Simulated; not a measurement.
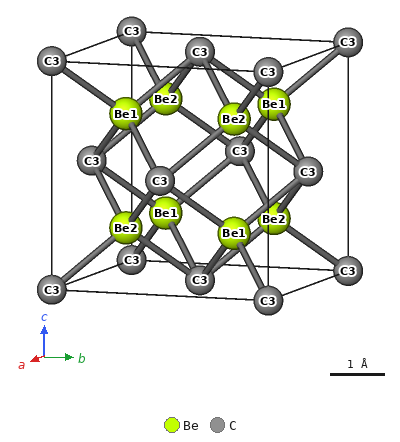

*The input geometry (ball-and-stick view of the cell 4 times as large as that of the calculation, set on its symmetry axes, seen slightly off an axis; atoms are numbered from 1 in the order of the input). An atom can appear more than once, as a periodic image.*

## Single-point calculation of Be$_{2}$C (charge +6)

Be$_{2}$C (Fm-3m, 3 atoms in the cell, total charge +6), computed with DFT, PBE, plane waves, PAW, no spin polarisation.

The structure derives from an entry of the Crystallography Open Database. Some settings of this run were made unusual or wrong on purpose. Figures and captions count atoms from 1; the log counts them from 0 in places.

### The program's output
```
Engine: dft, aarch64-unknown-linux-gnu
Pseudopotentials: kind: paw
Pseudopotential: Be, paw, valence charge 2, recommended cutoff 420 eV (normal), Be.paw
Pseudopotential: C, paw, valence charge 4, recommended cutoff 420 eV (normal), C.paw
Functional definition: PBE
  parameter kappa = 0.804
  parameter beta = 0.06672455060314922
  exchange = pbe_x(kappa = kappa, mu = beta*pi^2/3)
  correlation = pbe_c(beta = beta)
Crystal: 3 atoms, lattice volume = 20.296 Å³
Basis set: ecut = 420 eV, 411 PW (Γ), exchange–correlation on 48×48×48 points (8 copies of the dense FFT grid, shifted against one another)
Bands: 5, of which v1, the nominal top of the filled ones, is band 1 counted from 1 (0 counted from 0)
Symmetry: 48 space group operations
Space group: Fm-3m (ITA 225), of the structure as read, at distance tolerance 2.7e-5 Å
k-points: 47 of 1000
Non-local potential: Be, projectors of the file, l = 0: 2, l = 1: 2, l = 2: 1
Non-local potential: C, projectors of the file, l = 0: 2, l = 1: 2, l = 2: 1
PAW form: soft (Blöchl's): semilocal exchange-correlation on the pseudo side does not see the compensation charge
PAW one-centre angular grid: Be, 110 points (default); XC on 64 Gauss nodes
PAW one-centre angular grid: C, 110 points (default); XC on 64 Gauss nodes
Initial density: superposition of atomic densities (neutral atoms scaled as one to the charged cell's electrons: chi_scale 0, normalization atom), corrected by the library's trained network
Initial wavefunctions: pseudopotential atomic-orbital guess
Functional: x = pbe(κ = 0.804, μ = 0.2195149727645171), c = pbe(β = 0.06672455060314922)
SCF iter   1: F=—  HF=-468.188914 eV  |F-HF|=—  |Δ(HF+E_count)|=         —  Δρ=9.16e-2  dr2=1.84e0  ethr=1.77e-3  ⟨swp⟩=5.5  Hψ=2262  notcnv=0
preconditioner: auto → none  [insulator: Δε(μ)=5.366 eV  Ē_g=11.361 eV  σ=0.050 eV  W_gap=1.00  n_scr=0 (ndim 8)  ℏωp=11.7 eV  f_vac=0.000  D(μ)=0.00/eV (n_scr^D=0)  ε∞_Penn≈2.1]
SCF iter   2: F=—  HF=-468.829331 eV  |F-HF|=—  |Δ(HF+E_count)|=   6.40e-1  Δρ=4.48e-2  dr2=4.38e-1  ethr=1.77e-3  ⟨swp⟩=3.4  Hψ=879  notcnv=0
SCF iter   3: F=—  HF=-468.860694 eV  |F-HF|=—  |Δ(HF+E_count)|=   3.14e-2  Δρ=4.99e-3  dr2=3.98e-3  ethr=1.77e-3  ⟨swp⟩=3.3  Hψ=678  notcnv=0
SCF iter   4: F=—  HF=-468.858793 eV  |F-HF|=—  |Δ(HF+E_count)|=   1.90e-3  Δρ=3.92e-4  dr2=1.21e-5  ethr=1.99e-4  ⟨swp⟩=2.5  Hψ=501  notcnv=0
SCF iter   5: F=—  HF=-468.859253 eV  |F-HF|=—  |Δ(HF+E_count)|=   4.60e-4  Δρ=3.91e-5  dr2=1.82e-7  ethr=6.03e-7  ⟨swp⟩=2.0  Hψ=282  notcnv=0
SCF iter   6: F=-468.859253 eV  HF=-468.859253 eV  |F-HF|=5.73e-11  |Δ(HF+E_count)|=   1.95e-8  Δρ=7.57e-7  dr2=1.14e-10  ethr=5.00e-9  ⟨swp⟩=4.2  Hψ=480  notcnv=0
SCF 1 converged in 6 iterations: F = -468.859253 eV  dr2 = 1.14e-10
  greatest PAW one-centre occupation: 0.769 electrons in one spin orbital (limit 2), on the C atom at site 2 (counted from 0), in its partial waves of l = 0
```

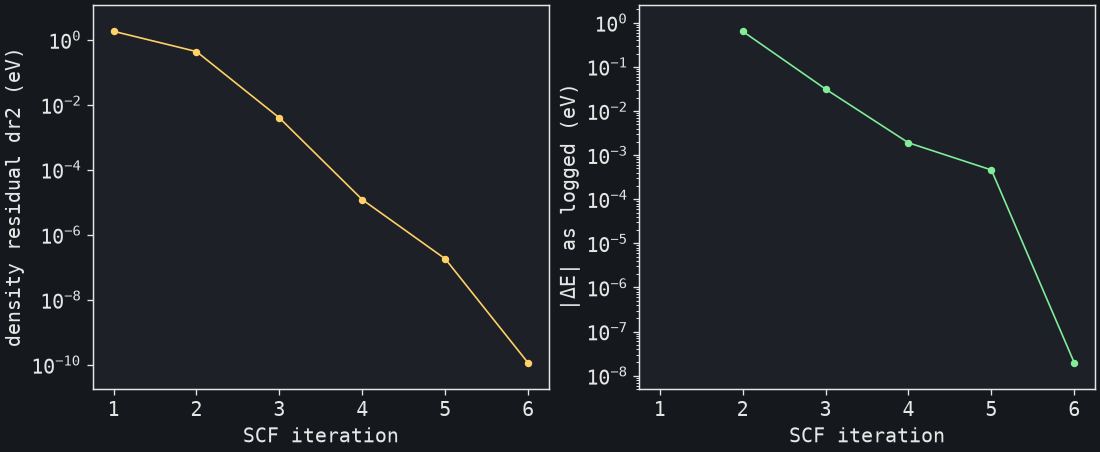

*Convergence of the self-consistent field: density residual dr2 and size of the energy change against the SCF iteration.*

The residual falls at every step.

```
SCF converged after 6 iterations
Free energy (F): -468.859253 eV
Harris-Foulkes:  -468.859253 eV  (|F-HF|=5.73e-11)
Internal energy: -468.859253 eV  (E = F + TS)
E sigma→0 (E₀):  -468.859253 eV
Fermi energy:    -0.853610 eV
--- Per-component energies (eV) ---
  E_band       = -8.764421
  E_kinetic    = 26.860791
  E_local      = -45.898437  (includes V_loc(G=0)·N_el)
  E_nonlocal   = 23.286643
  E_hartree    = 6.565830
  E_xc         = -29.621055
  E_vxc        = -25.726604  (∫ρ·V_xc dr)
  E_paw        = -209.920692  (= ΣΔE_a)
  E_vpaw       = -0.418425  (= ΣTr[D̂ρ^β])
  E_aug_tail   = -0.000009  (compensation charges beyond the density's cutoff)
  E_ewald      = -240.132323
  E_smearing   = -0.000000  (= −TS)
  E_closure    = 0.000000  (closes the sum)
  E_deformation_potential = 117.616645  (in the stress; not in F)
  Σ components = -468.859253   (vs F -468.859253, Δ=0.00e0)
--- Forces (eV/Å), atoms counted from 1 ---
  atom   1  Be    -0.00000000    -0.00000000     0.00000000
  atom   2  Be     0.00000000     0.00000000     0.00000000
  atom   3  C     -0.00000000    -0.00000000     0.00000000
  max |Σ_I F_I| component: 1.85e-17 eV/Å
--- Stress (GPa, compression-positive) ---
      509.002871       0.000000      -0.000000
        0.000000     509.002871       0.000000
       -0.000000       0.000000     509.002871
  P = ⅓ Tr σ = 509.0029 GPa (5090.029 kbar)
```

This output came from the following input.

### Input file
```yaml
crystal:
  lattice:
    - [0.0, 2.16500056, 2.16500056]
    - [2.16500056, 0.0, 2.16500056]
    - [2.16500056, 2.16500056, 0.0]
  atoms:
    - { symbol: Be, position: [0.25, 0.25, 0.25] }
    - { symbol: Be, position: [0.75, 0.75, 0.75] }
    - { symbol: C, position: [0.0, 0.0, 0.0] }
basis:
  ecutwfc: 420
  ecutrho_ratio: 4
kpoints:
  mp_grid: { grid: [10, 10, 10] }
hamiltonian:
  xc: pbe
scf:
  occupations: { method: gaussian, width: 0.05 }
  max_iter: 60
output:
  forces: true
  stress: true
total_charge: 6
```

Launch command:
```bash
dft run input.yaml --threads 4 --pin off --max-ram 8192MiB --backend cpu --events-out ev --progress --plain --runs-dir out
```

### What the run reported

```json
{"quantity": "outcome", "value": "converged"}
{"quantity": "space group (tolerance 0.01 Å)", "value": "Fm-3m (225)"}
{"quantity": "electrons treated", "value": "2"}
{"quantity": "free energy", "value": "−468.8593 eV"}
{"quantity": "Fermi energy", "value": "−0.854 eV"}
{"quantity": "pressure", "value": "509.00 GPa"}
{"quantity": "largest force (length of the vector)", "value": "under 0.001 eV/Å"}
{"quantity": "hardware", "value": "4 threads of Arm Neoverse V1, 24 GiB of memory available, shared host"}
{"quantity": "peak memory", "value": "0.26 GiB"}
```

### Diagnosis

This input holds a deliberate fault: a charge that the system can't hold (`total_charge`). The cell cannot bind or give up so many electrons; the background charge dominates. The program still converged, but the numbers can't be taken as results for the intended system. The cell is charged and computed with a neutralising background, so its energy and pressure depend on the cell and aren't those of a real crystal.

Time and hardware: the run behind this (3 atoms in its input) took 0.34 s of wall time on 4 threads of Arm Neoverse V1. The machine was shared, so the time is rough. The program was a development build.
